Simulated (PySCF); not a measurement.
**HBS (hydrogen boron sulfide): B3LYP/def2-TZVPPD**

Aim: the energy change on altering one bond length of HBS (hydrogen boron sulfide) at B3LYP/def2-TZVPPD, from 2 runs. The job is set up through a Python script.

Program for the calculation: PySCF 2.14.0.

1 further run of the same task is left out (set aside as unsound or not needed).

**What was measured.**

NIST CCCBDB quotes, for the gas: dipole moment 1.3 D.

The results are compared with them further down.

### Step 1. Starting point

HBS: 3 atoms, total charge 0, spin state singlet. SMILES: `B=S`. The shape is that of a PBE0-D4/def2-TZVP optimisation.

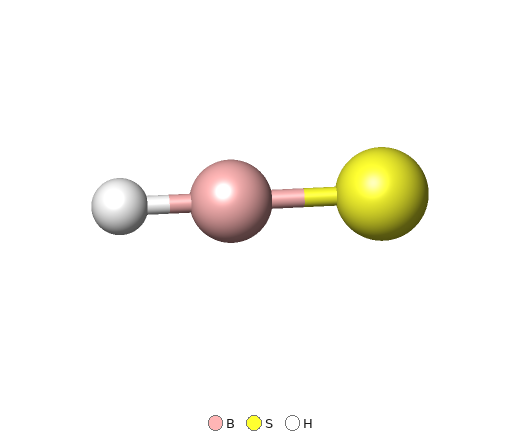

Viewed from a chosen angle; boron pink, sulfur yellow, hydrogen white.

### Step 2. A single-point energy at B3LYP/def2-TZVPPD

The input, input.py:

```python
# hydrogen boron sulfide
from pyscf import gto, dft

molecule = gto.Mole()
molecule.atom = '''
B       -0.038660      -0.014560       0.134750
S        0.399170       0.147640      -1.393290
H       -0.360510      -0.133080       1.258530
'''
molecule.verbose = 3
molecule.basis = 'def2-tzvppd'
molecule.max_memory = 1860
molecule.spin = 0
molecule.build()

mf = dft.RKS(molecule)
mf.xc = 'b3lyp'
mf.grids.level = 5
mf.conv_tol = 1e-10
mf.kernel()
if not mf.converged:
    mf = mf.newton().run(mf.mo_coeff, mf.mo_occ)

e_final = mf.e_tot
print('Final energy', e_final)
```

On the command line:

```bash
$ OMP_NUM_THREADS=1 python input.py
```

Output:

```text
converged SCF energy = -423.694559236865
Final energy -423.6945592368653
```

It took 6.3 s on 1 thread of Intel Xeon Platinum 8488C (Sapphire Rapids), shared host; peak memory 0.51 GiB.

### Step 3. The distorted shape at the same level

The input, geometry.xyz:

```xyz
3
BHS
B      0.009618     0.003218    -0.033820
S      0.447448     0.165418    -1.561860
H     -0.360510    -0.133080     1.258530
```

The input, job.py:

```python
from pyscf import gto, dft

mol = gto.M(
    atom='geometry.xyz',
    verbose=3,
    basis='def2-tzvppd',
    max_memory=1860,
    charge=0,
)

calc0 = dft.RKS(mol, xc='b3lyp')
calc0.grids.level = 5
calc0.conv_tol = 1e-10
calc0.kernel()
if not calc0.converged:
    calc0 = calc0.newton().run(calc0.mo_coeff, calc0.mo_occ)

e_tot = calc0.e_tot
print('E = %.10f Eh' % e_tot)
```

On the command line:

```bash
$ OMP_NUM_THREADS=1 python job.py
```

Output:

```text
converged SCF energy = -423.682234181361
E = -423.6822341814 Eh
```

It took 6.6 s on 1 thread of Intel Xeon Platinum 8488C (Sapphire Rapids), shared host; peak memory 0.51 GiB.

### Step 4. Outcome

At B3LYP/def2-TZVPPD:

| quantity | value |
| --- | --- |
| first shape: total energy | -423.69456 Eh |
| first shape: dipole moment | 1.39 D |
| first shape: HOMO energy | -8.28 eV |
| first shape: LUMO energy | -1.46 eV |
| first shape: HOMO–LUMO gap | 6.82 eV |
| distorted shape: total energy | -423.68223 Eh |
| distorted shape: dipole moment | 1.32 D |
| distorted shape: HOMO energy | -8.32 eV |
| distorted shape: LUMO energy | -1.47 eV |
| distorted shape: HOMO–LUMO gap | 6.85 eV |
| energy change with the B1–H3 bond stretched from 1.175 to 1.351 Å | 0.335 eV |

In words: With the B1–H3 bond stretched from 1.175 to 1.351 Å the energy rises by 0.34 eV (7.7 kcal/mol). The first shape isn't relaxed at this level, so the change isn't measured from a minimum. The measured dipole moment is 1.30 D (NIST CCCBDB); the computed value is 0.09 D (7 %) too high. Mulliken charges (distorted shape) run from -0.27 on S2 to +0.25 on B1; in a basis this large or diffuse they mean little.
